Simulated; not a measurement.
## TiO2 (Rutile, P4_2/mnm): largest Born charge in size, a third of the trace against volume, fitted and tested on a withheld row

System: TiO2 (Rutile, P4_2/mnm), 4 O and 2 Ti in the cell. From the study “Phonons of TiO2 (Rutile, P4_2/mnm) against volume”.

Method: DFT PBE, scalar-relativistic, plane waves, PAW; PAW set soft_1. Settings shared by all rows: cutoff 420 eV. Only the zone centre was solved, so an instability at another wavevector cannot show here.

Each row is one cell with its response, relaxed at fixed volume as far as symmetry leaves anything free; energies are extrapolated to zero smearing, and E0 is that at rest; the axis is the Cartesian z axis of the cell; imaginary frequencies occur in the series; shape and atoms are relaxed in each cell where symmetry leaves them free.

Results; the value marked ? is withheld:

```
volume (Å³/atom)  largest Born charge in size, a third of the trace (e)
          9.5856                                                 6.8243
          9.7986                                                 6.8106
          10.012                                                 6.7945
          10.225                                                 6.7758
          10.438                                                 6.7536
          10.544                                                 6.7415
          10.651                                                 6.7279
          10.864                                                 6.6970
          11.077                                                 6.6600
           11.29                                                      ?
```

Q: Fit the rows given and predict the largest Born charge in size, a third of the trace at volume = 11.29 Å³/atom.

**Law.** No simple law fixes how Z* follows the volume; over a few percent its logarithm is smooth, so a cubic in u = ln(V/10.544) is fitted. In symbols, ln Z* = c0 + c1 u + c2 u² + c3 u³, with largest Born charge in size, a third of the trace in e.

**Fit.** Least squares on 9 rows gives c0 = 1.90832, c1 = -0.192201, c2 = -0.960442 and c3 = -3.02787.

```
volume (Å³/atom)   ln Z*  computed      fit  computed − fit
          9.5856  1.9205    6.8243  6.82460        -0.00030
          9.7986  1.9185    6.8106  6.81034         0.00026
          10.012  1.9161    6.7945  6.79452        -0.00002
          10.225  1.9134    6.7758  6.77613        -0.00033
          10.438  1.9101    6.7536  6.75422        -0.00062
          10.544  1.9083    6.7415  6.74175        -0.00025
          10.651  1.9063    6.7279  6.72800        -0.00010
          10.864  1.9017    6.6970  6.69683         0.00017
          11.077  1.8961    6.6600  6.66016        -0.00016
```

At u = 0 the slope d ln Z* / d ln V is -0.192, so Z* falls as the cell expands.

**Prediction.** At volume = 11.29 Å³/atom, the fit gives ln Z* = 1.8897, so the law predicts 6.61755 e. The computed value is 6.6179 e, 0.00035 above the prediction (under 0.1 % of it). The row lies beyond the fitted rows, so this is an extrapolation.

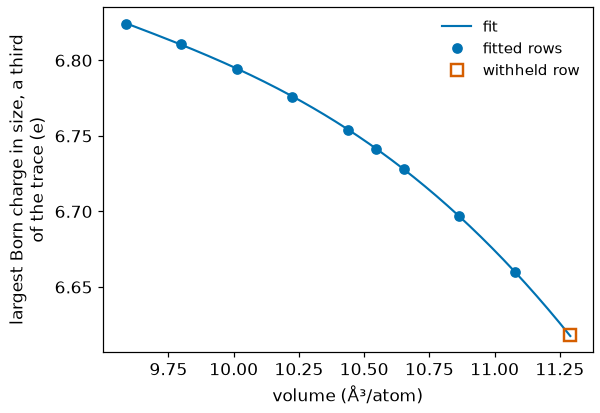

The rows, the fitted law and the withheld row.

Measured cost of this study's runs, whether or not they are used above (PBE, TiO2, 6 atoms, cutoff 420 eV), all on 4 threads of AMD EPYC 9R45 (Zen 5), shared host:

| run | k-mesh | runs | wall time |
| --- | --- | --- | --- |
| cell relaxation | 6×6×10 | 1 | 4.4 s |
| cell relaxation | 8×8×12 | 10 | 2 to 7.7 s each |
| DFPT phonons and Raman tensors | 8×8×12 | 1 | 2.6 min |
| DFPT phonons | 8×8×12 | 9 | 51 to 55 s each |

[Logs are printed without paths, hosts, clocks, repeated set-up lines and the standing remarks that a program may print on its own settings, such as how far it seeks lower states.]

[Hosts, paths, dates, database ids (printed as entryN), source tags and the programs' standing remarks are cut or masked in the printed files.]
